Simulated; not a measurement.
# O_i (4-fold void) (0) in a 72-atom cell of SnO2 (P4_2/mnm)

How does the lattice of SnO2 (P4_2/mnm) respond to O_i (4-fold void) at charge 0, and which states lie at the filling edge? The model is a cell of 72 host atoms with 1 O put in.

Main program and level: unnamed code; plane-wave PAW DFT, r2SCAN; relaxation and single points of a defect supercell.

**1. Starting point**

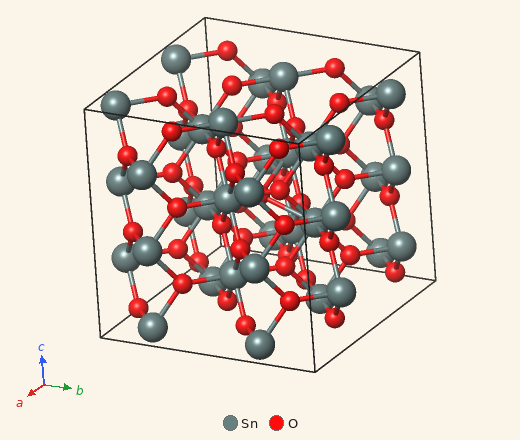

The cell as given, slightly off an axis (tin teal, oxygen red). Some periodic images of atoms are drawn too.

The cell holds 73 atoms: 24 Sn and 49 O. Cell: a = 9.516 Å, b = 9.516 Å, c = 9.602 Å, α = 90.0°, β = 90.0°, γ = 90.0°. It derives from SnO2 (space group P4_2/mnm). Nearest the centre at fractional (0.000, 0.250, 0.750): O73 at 0.00 Å, O17 at 1.90 Å, O15 at 1.90 Å, O54 at 1.90 Å, O52 at 1.90 Å, Sn32 at 2.51 Å, Sn14 at 2.51 Å, Sn49 at 2.51 Å.

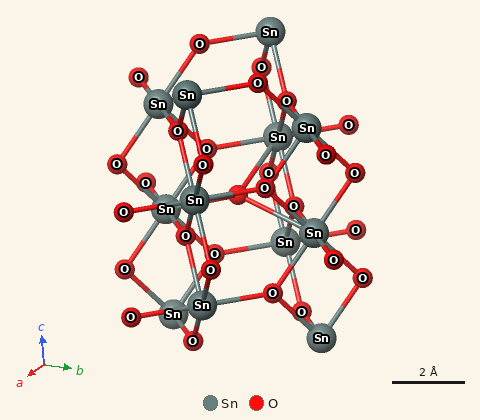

The atoms within 5 Å of the centre.

The host's dielectric constants go in as inputs: (4.60, 4.60, 4.91) for the electrons alone, (13.48, 13.48, 10.42) with the ions, from a response run on this crystal (DFPT, PBEsol) at that run's own cell.

The cell's shortest repeat is 9.5 Å.

**2. Relaxation, r2SCAN**

Each atom starts 0.05 Å or so off its site in a random direction: a symmetric start keeps its symmetry, and would miss off-centre moves and Jahn–Teller distortions. Forces are taken at one point at (¼, ¼, ¼).

q0.relax/input.yaml reads:

```yaml
crystal:
  lattice:
    - [9.51550307, 0.0, 0.0]
    - [0.0, 9.51550307, 0.0]
    - [0.0, 0.0, 9.60204439]
  atoms:
    - { symbol: Sn, position: [0.25, 0.25, 0.16666667] }
    - { symbol: Sn, position: [0.0, 0.0, 0.0] }
    - { symbol: O, position: [0.09702862, 0.40297138, 0.16666667] }
    - { symbol: O, position: [0.40297138, 0.09702862, 0.16666667] }
    - { symbol: O, position: [0.15297138, 0.15297138, 0.0] }
    - { symbol: O, position: [0.34702862, 0.34702862, 0.0] }
    - { symbol: Sn, position: [0.25, 0.25, 0.5] }
    - { symbol: Sn, position: [0.0, 0.0, 0.33333333] }
    - { symbol: O, position: [0.09702862, 0.40297138, 0.5] }
    - { symbol: O, position: [0.40297138, 0.09702862, 0.5] }
    - { symbol: O, position: [0.15297138, 0.15297138, 0.33333333] }
    - { symbol: O, position: [0.34702862, 0.34702862, 0.33333333] }
    - { symbol: Sn, position: [0.25, 0.25, 0.83333333] }
    - { symbol: Sn, position: [0.0, 0.0, 0.66666667] }
    - { symbol: O, position: [0.09702862, 0.40297138, 0.83333333] }
    - { symbol: O, position: [0.40297138, 0.09702862, 0.83333333] }
    - { symbol: O, position: [0.15297138, 0.15297138, 0.66666667] }
    - { symbol: O, position: [0.34702862, 0.34702862, 0.66666667] }
    - { symbol: Sn, position: [0.25, 0.75, 0.16666667] }
    - { symbol: Sn, position: [0.0, 0.5, 0.0] }
    - { symbol: O, position: [0.09702862, 0.90297138, 0.16666667] }
    - { symbol: O, position: [0.40297138, 0.59702862, 0.16666667] }
    - { symbol: O, position: [0.15297138, 0.65297138, 0.0] }
    - { symbol: O, position: [0.34702862, 0.84702862, 0.0] }
    - { symbol: Sn, position: [0.25, 0.75, 0.5] }
    - { symbol: Sn, position: [0.0, 0.5, 0.33333333] }
    - { symbol: O, position: [0.09702862, 0.90297138, 0.5] }
    - { symbol: O, position: [0.40297138, 0.59702862, 0.5] }
    - { symbol: O, position: [0.15297138, 0.65297138, 0.33333333] }
    - { symbol: O, position: [0.34702862, 0.84702862, 0.33333333] }
    - { symbol: Sn, position: [0.25, 0.75, 0.83333333] }
    - { symbol: Sn, position: [0.0, 0.5, 0.66666667] }
    - { symbol: O, position: [0.09702862, 0.90297138, 0.83333333] }
    - { symbol: O, position: [0.40297138, 0.59702862, 0.83333333] }
    - { symbol: O, position: [0.15297138, 0.65297138, 0.66666667] }
    - { symbol: O, position: [0.34702862, 0.84702862, 0.66666667] }
    - { symbol: Sn, position: [0.75, 0.25, 0.16666667] }
    - { symbol: Sn, position: [0.5, 0.0, 0.0] }
    - { symbol: O, position: [0.59702862, 0.40297138, 0.16666667] }
    - { symbol: O, position: [0.90297138, 0.09702862, 0.16666667] }
    - { symbol: O, position: [0.65297138, 0.15297138, 0.0] }
    - { symbol: O, position: [0.84702862, 0.34702862, 0.0] }
    - { symbol: Sn, position: [0.75, 0.25, 0.5] }
    - { symbol: Sn, position: [0.5, 0.0, 0.33333333] }
    - { symbol: O, position: [0.59702862, 0.40297138, 0.5] }
    - { symbol: O, position: [0.90297138, 0.09702862, 0.5] }
    - { symbol: O, position: [0.65297138, 0.15297138, 0.33333333] }
    - { symbol: O, position: [0.84702862, 0.34702862, 0.33333333] }
    - { symbol: Sn, position: [0.75, 0.25, 0.83333333] }
    - { symbol: Sn, position: [0.5, 0.0, 0.66666667] }
    - { symbol: O, position: [0.59702862, 0.40297138, 0.83333333] }
    - { symbol: O, position: [0.90297138, 0.09702862, 0.83333333] }
    - { symbol: O, position: [0.65297138, 0.15297138, 0.66666667] }
    - { symbol: O, position: [0.84702862, 0.34702862, 0.66666667] }
    - { symbol: Sn, position: [0.75, 0.75, 0.16666667] }
    - { symbol: Sn, position: [0.5, 0.5, 0.0] }
    - { symbol: O, position: [0.59702862, 0.90297138, 0.16666667] }
    - { symbol: O, position: [0.90297138, 0.59702862, 0.16666667] }
    - { symbol: O, position: [0.65297138, 0.65297138, 0.0] }
    - { symbol: O, position: [0.84702862, 0.84702862, 0.0] }
    - { symbol: Sn, position: [0.75, 0.75, 0.5] }
    - { symbol: Sn, position: [0.5, 0.5, 0.33333333] }
    - { symbol: O, position: [0.59702862, 0.90297138, 0.5] }
    - { symbol: O, position: [0.90297138, 0.59702862, 0.5] }
    - { symbol: O, position: [0.65297138, 0.65297138, 0.33333333] }
    - { symbol: O, position: [0.84702862, 0.84702862, 0.33333333] }
    - { symbol: Sn, position: [0.75, 0.75, 0.83333333] }
    - { symbol: Sn, position: [0.5, 0.5, 0.66666667] }
    - { symbol: O, position: [0.59702862, 0.90297138, 0.83333333] }
    - { symbol: O, position: [0.90297138, 0.59702862, 0.83333333] }
    - { symbol: O, position: [0.65297138, 0.65297138, 0.66666667] }
    - { symbol: O, position: [0.84702862, 0.84702862, 0.66666667] }
    - { symbol: O, position: [0.0, 0.25, 0.75] }
  host:
    repeats: [2, 2, 3]
    atoms:
      - { symbol: Sn, position: [0.5, 0.5, 0.5] }
      - { symbol: Sn, position: [0.0, 0.0, 0.0] }
      - { symbol: O, position: [0.19405723, 0.80594277, 0.5] }
      - { symbol: O, position: [0.80594277, 0.19405723, 0.5] }
      - { symbol: O, position: [0.30594277, 0.30594277, 0.0] }
      - { symbol: O, position: [0.69405723, 0.69405723, 0.0] }
basis:
  ecutwfc: 500
  xc_grid: 2
hamiltonian:
  xc: r2scan
  pseudopotentials: { kind: paw, paw: { folder: soft_1 } }
kpoints:
  mp_grid: { grid: [1, 1, 1], shift: [0.25, 0.25, 0.25] }
scf:
  occupations: { method: fixed }
  max_iter: 80
output:
  forces: true
  charged_corrections:
    epsilon: [4.6, 4.6, 4.91]
    static_epsilon: [13.48, 13.48, 10.42]
    defect_position: [0.0, 0.25, 0.75]
relax:
  f_tol: 0.02
  max_steps: 80
  random_displacement: { amplitude: 0.05, seed: 4456 }
checkpoint:
  write: "../q0.relax.run"
  compress: false
  write_wavefunctions: true
  write_every: 100000
```

Run with:

```bash
> dft run input.yaml --threads 4 --pin off --max-ram 15073MiB --backend cpu --events-out ev --progress --plain --runs-dir out
```

Numbers of over 12 decimals in the logs are rounded to 6 here.

The log of the run:

```text
[... repeated set-up lines and file paths are left out, and long positions are rounded to six places ...]
Engine: dft, aarch64-unknown-linux-gnu
Pseudopotentials: kind: paw
Pseudopotential: Sn, paw, valence charge 14, recommended cutoff 500 eV (meta_gga), soft_1/Sn.paw
Pseudopotential: O, paw, valence charge 6, recommended cutoff 500 eV (meta_gga), soft_1/O.paw
Functional definition: r2SCAN
  parameter k0 = 0.174
  parameter k1 = 0.065
  parameter a1 = 4.9479
  exchange = r2scan_x(k0 = k0, k1 = k1, a1 = a1)
  correlation = r2scan_c
Crystal: 73 atoms, lattice volume = 869.415 Å³
Basis set: ecut = 500 eV, 22119 PW (Γ), exchange–correlation on 144×144×144 points (8 copies of the dense FFT grid, shifted against one another)
Bands: 388, of which v1, the nominal top of the filled ones, is band 315 counted from 1 (314 counted from 0)
Symmetry: 1 space group operations
k-points: 1
Non-local potential: Sn, projectors of the file, l = 0: 2, l = 1: 2, l = 2: 2, l = 3: 1
Non-local potential: O, projectors of the file, l = 0: 2, l = 1: 2, l = 2: 1
PAW form: soft (Blöchl's): semilocal exchange-correlation on the pseudo side does not see the compensation charge
PAW frozen core: Sn, regenerated for the run's functional (the file was generated under x = pbe(κ = 0.804, μ = 0.219515), c = pbe(β = 0.066725))
PAW frozen core: O, regenerated for the run's functional (the file was generated under x = pbe(κ = 0.804, μ = 0.219515), c = pbe(β = 0.066725))
PAW one-centre angular grid: Sn, 590 points (default); XC on 160 Gauss nodes
PAW one-centre angular grid: O, 302 points (default); XC on 160 Gauss nodes
Initial density: superposition of atomic densities (chi_scale 0.1, normalization cell, long waves kept (reshape's long-wave potential 0.27 eV rms))
Initial wavefunctions: pseudopotential atomic-orbital guess
Functional: x = r2scan, c = r2scan; τ floored in thin density (d = 2e-4 eV/Å³)
SCF iter   1: F=—  HF=-172794.136738 eV  |F-HF|=—  |Δ(HF+E_count)|=         —  Δρ=9.41e-2  dr2=8.30e1  dr2_τ=7.01e0  ethr=3.10e-3  ⟨swp⟩=4.0  Hψ=1241  notcnv=0  defer=71
preconditioner: auto → Resta (q_TF=auto, 2.586 Å⁻¹)  ε∞=3.3  [insulator: Δε(μ)=0.247 eV  Ē_g=21.031 eV  n_scr=250 (ndim 8)  ℏωp=31.6 eV  f_vac=0.000  ε∞_Penn≈3.3]
SCF iter   2: F=—  HF=-172789.981579 eV  |F-HF|=—  |Δ(HF+E_count)|=    4.16e0  Δρ=7.69e-2  dr2=5.58e1  dr2_τ=5.18e0  ethr=3.10e-3  ⟨swp⟩=4.0  Hψ=745  notcnv=0  defer=71
SCF iter   3: F=—  HF=-172787.361454 eV  |F-HF|=—  |Δ(HF+E_count)|=    2.62e0  Δρ=4.53e-2  dr2=2.24e1  dr2_τ=1.68e0  ethr=3.10e-3  ⟨swp⟩=4.0  Hψ=625  notcnv=0  defer=69
SCF iter   4: F=—  HF=-172786.698054 eV  |F-HF|=—  |Δ(HF+E_count)|=   6.63e-1  Δρ=2.22e-2  dr2=3.11e0  dr2_τ=2.25e-1  ethr=3.10e-3  ⟨swp⟩=2.0  Hψ=424  notcnv=0  defer=71
SCF iter   5: F=—  HF=-172787.343772 eV  |F-HF|=—  |Δ(HF+E_count)|=   6.46e-1  Δρ=3.13e-2  dr2=5.57e0  dr2_τ=4.11e-1  ethr=4.94e-4  ⟨swp⟩=2.0  Hψ=569  notcnv=0  defer=71
SCF iter   6: F=—  HF=-172786.906613 eV  |F-HF|=—  |Δ(HF+E_count)|=   4.37e-1  Δρ=2.18e-2  dr2=2.35e0  dr2_τ=1.04e-1  ethr=4.94e-4  ⟨swp⟩=2.0  Hψ=469  notcnv=0  defer=71
SCF iter   7: F=—  HF=-172786.771582 eV  |F-HF|=—  |Δ(HF+E_count)|=   1.35e-1  Δρ=1.79e-2  dr2=1.47e0  dr2_τ=9.31e-2  ethr=3.72e-4  ⟨swp⟩=3.0  Hψ=570  notcnv=0  defer=71
SCF iter   8: F=—  HF=-172786.737258 eV  |F-HF|=—  |Δ(HF+E_count)|=   3.43e-2  Δρ=1.14e-2  dr2=5.61e-1  dr2_τ=1.97e-2  ethr=2.33e-4  ⟨swp⟩=2.0  Hψ=322  notcnv=0  defer=70
SCF iter   9: F=—  HF=-172786.726710 eV  |F-HF|=—  |Δ(HF+E_count)|=   1.05e-2  Δρ=1.42e-3  dr2=1.35e-2  dr2_τ=2.93e-3  ethr=8.91e-5  ⟨swp⟩=2.0  Hψ=322  notcnv=0  defer=68
SCF iter  10: F=—  HF=-172786.734685 eV  |F-HF|=—  |Δ(HF+E_count)|=   7.98e-3  Δρ=1.15e-2  dr2=5.94e-1  dr2_τ=3.01e-2  ethr=2.15e-6  ⟨swp⟩=2.0  Hψ=637  notcnv=0  defer=71
SCF iter  11: F=—  HF=-172786.726484 eV  |F-HF|=—  |Δ(HF+E_count)|=   8.20e-3  Δρ=1.94e-3  dr2=1.30e-2  dr2_τ=4.06e-3  ethr=2.15e-6  ⟨swp⟩=2.0  Hψ=517  notcnv=0  defer=71
SCF iter  12: F=—  HF=-172786.726623 eV  |F-HF|=—  |Δ(HF+E_count)|=   1.39e-4  Δρ=1.05e-3  dr2=4.80e-3  dr2_τ=1.89e-4  ethr=2.06e-6  ⟨swp⟩=2.0  Hψ=469  notcnv=0  defer=68
SCF iter  13: F=—  HF=-172786.727771 eV  |F-HF|=—  |Δ(HF+E_count)|=   1.15e-3  Δρ=4.98e-4  dr2=8.83e-4  dr2_τ=4.00e-5  ethr=7.62e-7  ⟨swp⟩=1.0  Hψ=388  notcnv=0  defer=68
SCF iter  14: F=—  HF=-172786.727781 eV  |F-HF|=—  |Δ(HF+E_count)|=   9.96e-6  Δρ=6.21e-4  dr2=1.77e-3  dr2_τ=9.33e-5  ethr=1.40e-7  ⟨swp⟩=2.0  Hψ=322  notcnv=0  defer=68
SCF iter  15: F=—  HF=-172786.727765 eV  |F-HF|=—  |Δ(HF+E_count)|=   1.57e-5  Δρ=3.70e-4  dr2=6.24e-4  dr2_τ=1.87e-5  ethr=1.40e-7  ⟨swp⟩=1.0  Hψ=320  notcnv=0  defer=68
SCF iter  16: F=—  HF=-172786.727761 eV  |F-HF|=—  |Δ(HF+E_count)|=   3.62e-6  Δρ=1.50e-4  dr2=9.83e-5  dr2_τ=9.89e-6  ethr=9.91e-8  ⟨swp⟩=1.0  Hψ=320  notcnv=0  defer=68
SCF iter  17: F=—  HF=-172786.727761 eV  |F-HF|=—  |Δ(HF+E_count)|=   4.29e-7  Δρ=9.08e-5  dr2=3.32e-5  dr2_τ=9.48e-7  ethr=1.56e-8  ⟨swp⟩=1.0  Hψ=320  notcnv=0  defer=68
SCF iter  18: F=-172786.727759 eV  HF=-172786.727761 eV  |F-HF|=1.35e-6  |Δ(HF+E_count)|=   2.88e-7  Δρ=2.41e-5  dr2=2.34e-6  dr2_τ=8.19e-8  ethr=1.59e-9  ⟨swp⟩=2.0  Hψ=836  notcnv=0
SCF 1 converged in 18 iterations: F = -172786.727759 eV  dr2 = 2.34e-6
  greatest PAW one-centre occupation: 0.995 electrons in one spin orbital (limit 2), on the Sn atom at site 49 (counted from 0), in its partial waves of l = 2
relax step   1: F+E_penalty+E_count = -172786.72775940 eV  Δ(F+E_penalty+E_count) = +0.000e0 eV  max|allowed force component| = 3.738e0 eV/Å  Δτ_max = 0.0000 Å  (18 SCF iters, dr2 threshold 1.00e-5 eV, accepted)
[... the SCF cycles and remarks between the steps are left out from here to the last step ...]
relax step   2: F+E_penalty+E_count = -172790.18681844 eV  Δ(F+E_penalty+E_count) = -3.459e0 eV  max|allowed force component| = 1.880e0 eV/Å  Δτ_max = 0.1949 Å  (21 SCF iters, dr2 threshold 1.00e-4 eV, accepted)
relax step   3: F+E_penalty+E_count = -172791.83888197 eV  Δ(F+E_penalty+E_count) = -1.652e0 eV  max|allowed force component| = 3.345e0 eV/Å  Δτ_max = 0.2000 Å  (7 SCF iters, dr2 threshold 1.00e-4 eV, accepted)
relax step   4: F+E_penalty+E_count = -172792.78980611 eV  Δ(F+E_penalty+E_count) = -9.509e-1 eV  max|allowed force component| = 2.647e0 eV/Å  Δτ_max = 0.1953 Å  (7 SCF iters, dr2 threshold 1.00e-4 eV, accepted)
relax step   5: F+E_penalty+E_count = -172793.29779042 eV  Δ(F+E_penalty+E_count) = -5.080e-1 eV  max|allowed force component| = 1.427e0 eV/Å  Δτ_max = 0.1936 Å  (6 SCF iters, dr2 threshold 1.00e-4 eV, accepted)
relax step   6: F+E_penalty+E_count = -172792.44756714 eV  Δ(F+E_penalty+E_count) = +8.502e-1 eV  max|allowed force component| = 4.879e0 eV/Å  Δτ_max = 0.1944 Å  (6 SCF iters, dr2 threshold 1.00e-4 eV, rejected (line search))
relax step   7: F+E_penalty+E_count = -172793.53300572 eV  Δ(F+E_penalty+E_count) = -2.352e-1 eV  max|allowed force component| = 7.502e-1 eV/Å  Δτ_max = 0.0937 Å  (9 SCF iters, accepted)
relax step   8: F+E_penalty+E_count = -172793.75555052 eV  Δ(F+E_penalty+E_count) = -2.225e-1 eV  max|allowed force component| = 7.451e-1 eV/Å  Δτ_max = 0.1000 Å  (6 SCF iters, dr2 threshold 1.00e-4 eV, accepted)
relax step   9: F+E_penalty+E_count = -172793.99059292 eV  Δ(F+E_penalty+E_count) = -2.350e-1 eV  max|allowed force component| = 4.184e-1 eV/Å  Δτ_max = 0.1500 Å  (6 SCF iters, dr2 threshold 1.00e-4 eV, accepted)
relax step  10: F+E_penalty+E_count = -172794.19530466 eV  Δ(F+E_penalty+E_count) = -2.047e-1 eV  max|allowed force component| = 1.204e-1 eV/Å  Δτ_max = 0.2000 Å  (6 SCF iters, dr2 threshold 5.52e-5 eV, accepted)
relax step  11: F+E_penalty+E_count = -172794.21167482 eV  Δ(F+E_penalty+E_count) = -1.637e-2 eV  max|allowed force component| = 3.790e-2 eV/Å  Δτ_max = 0.0687 Å  (7 SCF iters, dr2 threshold 1.20e-6 eV, accepted)
relax step  12: F+E_penalty+E_count = -172794.21164850 eV  Δ(F+E_penalty+E_count) = +2.632e-5 eV  max|allowed force component| = 2.892e-2 eV/Å  Δτ_max = 0.0044 Å  (7 SCF iters, rejected (line search))
relax step  13: F+E_penalty+E_count = -172794.21167511 eV  Δ(F+E_penalty+E_count) = -2.916e-7 eV  max|allowed force component| = 3.805e-2 eV/Å  Δτ_max = 0.0000 Å  (7 SCF iters, accepted)
relax step  14: F+E_penalty+E_count = -172794.21164820 eV  Δ(F+E_penalty+E_count) = +2.691e-5 eV  max|allowed force component| = 2.887e-2 eV/Å  Δτ_max = 0.0044 Å  (7 SCF iters, rejected (line search))
relax step  15: F+E_penalty+E_count = -172794.21192620 eV  Δ(F+E_penalty+E_count) = -2.511e-4 eV  max|allowed force component| = 2.908e-2 eV/Å  Δτ_max = 0.0022 Å  (7 SCF iters, accepted)
relax step  16: F+E_penalty+E_count = -172794.21218140 eV  Δ(F+E_penalty+E_count) = -2.552e-4 eV  max|allowed force component| = 6.695e-3 eV/Å  Δτ_max = 0.0059 Å  (5 SCF iters, dr2 threshold 4.94e-7 eV, accepted)
iter 1 solved again at ethr=3.95e-11 eV; its pass at ethr=3.10e-3 eV (dr2=2.49e-7 eV) is discarded
SCF iter   1: F=—  HF=-172794.212181 eV  |F-HF|=—  |Δ(HF+E_count)|=         —  Δρ=6.13e-6  dr2=2.48e-7  dr2_τ=2.85e-8  ethr=3.95e-11  ⟨swp⟩=1.0  Hψ=967  notcnv=0  defer=69
SCF iter   2: F=-172794.212181 eV  HF=-172794.212181 eV  |F-HF|=2.88e-8  |Δ(HF+E_count)|=   1.22e-8  Δρ=2.90e-6  dr2=5.98e-8  dr2_τ=5.64e-9  ethr=1.59e-11  ⟨swp⟩=3.0  Hψ=1225  notcnv=0
SCF 17 converged in 2 iterations: F = -172794.212181 eV  dr2 = 5.98e-8
relax step  17: F+E_penalty+E_count = -172794.21218147 eV  Δ(F+E_penalty+E_count) = -7.229e-8 eV  max|allowed force component| = 6.601e-3 eV/Å  Δτ_max = 0.0000 Å  (2 SCF iters, accepted)
NSCF: frozen V_eff on 1 k-points
the band table was solved once a step of the walk had ended and its energy, with any forces and stress, was formed, with the checks that follow a solve (1663 applications of the Hamiltonian). They found nothing against the state; [...]
iter 1 solved again at ethr=9.49e-12 eV; its pass at ethr=3.10e-3 eV (dr2=5.98e-8 eV) is discarded
SCF iter   1: F=—  HF=-172794.212181 eV  |F-HF|=—  |Δ(HF+E_count)|=         —  Δρ=2.90e-6  dr2=5.98e-8  dr2_τ=5.65e-9  ethr=9.49e-12  ⟨swp⟩=1.0  Hψ=1080  notcnv=0
SCF iter   2: F=-172794.212181 eV  HF=-172794.212181 eV  |F-HF|=1.41e-8  |Δ(HF+E_count)|=   2.16e-8  Δρ=1.83e-6  dr2=2.37e-8  dr2_τ=1.31e-9  ethr=9.49e-12  ⟨swp⟩=3.0  Hψ=1020  notcnv=0
SCF 18 converged in 2 iterations: F = -172794.212181 eV  dr2 = 2.37e-8
NSCF: frozen V_eff on 1 k-points
the band table was solved once a step of the walk had ended and its energy, with any forces and stress, was formed, with the checks that follow a solve (1232 applications of the Hamiltonian). They found nothing against the state; [...]
SCF converged after 2 iterations
Free energy (F): -172794.212181 eV
Harris-Foulkes:  -172794.212181 eV  (|F-HF|=1.41e-8)
Internal energy: -172794.212181 eV  (E = F + TS)
E sigma→0 (E₀):  -172794.212181 eV
Fermi energy:    9.016541 eV
--- Per-component energies (eV) ---
  E_band       = -1874.095736
  E_kinetic    = 12433.072473
  E_local      = -38298.564332  (includes V_loc(G=0)·N_el)
  E_nonlocal   = 6028.597881
  E_hartree    = 17466.420031
  E_xc         = -6227.047847
  E_vxc        = -7014.351405  (∫ρ·V_xc dr)
  E_paw        = -113687.944886  (= ΣΔE_a)
  E_vpaw       = -10395.291073  (= ΣTr[D̂ρ^β])
  E_aug_tail   = 0.015293  (compensation charges beyond the density's cutoff)
  E_vtau       = 439.585312  (kinetic-family band-sum trace: ∫τ·v_τ [+ j·A + Jᵃ·Aᵃ] dr)
  E_ewald      = -50524.843388
  E_core_change = 16.082594  (= ΣΔE_core)
  E_smearing   = -0.000000  (= −TS)
  E_closure    = -0.000000  (closes the sum)
  Σ components = -172794.212181   (vs F -172794.212181, Δ=0.00e0)
--- Forces (eV/Å), atoms counted from 1 ---
  atom   1  Sn     0.00100249     0.00085907     0.00039291
  atom   2  Sn    -0.00078280    -0.00107877     0.00128277
  [... 10 atoms left out ...]
  atom  13  Sn    -0.00218470    -0.00024023    -0.00150084
  atom  14  Sn    -0.00153381    -0.00105941    -0.00100500
  atom  15  O      0.00081315     0.00378260     0.00221255
  [... 1 atom left out ...]
  atom  17  O     -0.00298735     0.00269098     0.00394012
  [... 14 atoms left out ...]
  atom  32  Sn    -0.00108353     0.00056260     0.00010539
  [... 9 atoms left out ...]
  atom  42  O      0.00089084    -0.00054077    -0.00065575
  [... 6 atoms left out ...]
  atom  49  Sn    -0.00139238     0.00045000     0.00143661
  [... 2 atoms left out ...]
  atom  52  O      0.00065556     0.00082166     0.00125801
  [... 1 atom left out ...]
  atom  54  O     -0.00044529    -0.00104802     0.00085382
  [... 18 atoms left out ...]
  atom  73  O      0.00234675    -0.00660130    -0.00353006
  max |Σ_I F_I| component: 2.79e-3 eV/Å
--- Band table (eV) ---
  k-point 0: bands = ["-13.8916", "-12.6447", "-12.6036", "-12.5886", [... 380 left out ...] "20.9591", "20.9816", "21.0647", "21.1136"]
--- Relaxed structure (17 steps of the walk, 14 accepted, 0 SCFs on fresh bases) ---
  F+E_penalty+E_count = -172794.21218147 eV   max|allowed force component| = 6.601e-3 eV/Å
  atoms:
    - { symbol: Sn, position: [0.245690, 0.249382, 0.167879] }
    - { symbol: Sn, position: [-0.002617, 0.002066, 0.000657] }
    [... 10 atoms left out ...]
    - { symbol: Sn, position: [0.253636, 0.261609, 0.843343] }
    - { symbol: Sn, position: [-0.009680, -0.005977, 0.667897] }
    - { symbol: O, position: [0.101803, 0.417707, 0.841568] }
    [... 1 atom left out ...]
    - { symbol: O, position: [0.187988, 0.102865, 0.621594] }
    [... 14 atoms left out ...]
    - { symbol: Sn, position: [-0.000838, 0.499701, 0.670384] }
    [... 9 atoms left out ...]
    - { symbol: O, position: [0.846641, 0.347674, 4.471769962625022e-5] }
    [... 6 atoms left out ...]
    - { symbol: Sn, position: [0.746466, 0.249784, 0.835295] }
    [... 2 atoms left out ...]
    - { symbol: O, position: [0.884935, 0.084795, 0.837546] }
    [... 1 atom left out ...]
    - { symbol: O, position: [0.843960, 0.348984, 0.669856] }
    [... 18 atoms left out ...]
    - { symbol: O, position: [0.099174, 0.191186, 0.714207] }
```

It took 8 min on 4 threads of Arm Neoverse V2, shared host; peak memory 2.7 GiB.

[end of part 1 of 2]

[Logs are printed without paths, hosts, clocks, repeated set-up lines and the standing remarks that a program may print on its own settings, such as how far it seeks lower states.]

[Hosts, paths, dates, database ids (printed as entryN), source tags and the programs' standing remarks are cut or masked in the printed files.]

[A defect's name tells the site on which it was built; relaxed atoms can leave that site.]

[For some hosts the program warned that the k-mesh of the response run may be too coarse for force constants and the static dielectric constant; such warnings are not shown here.]
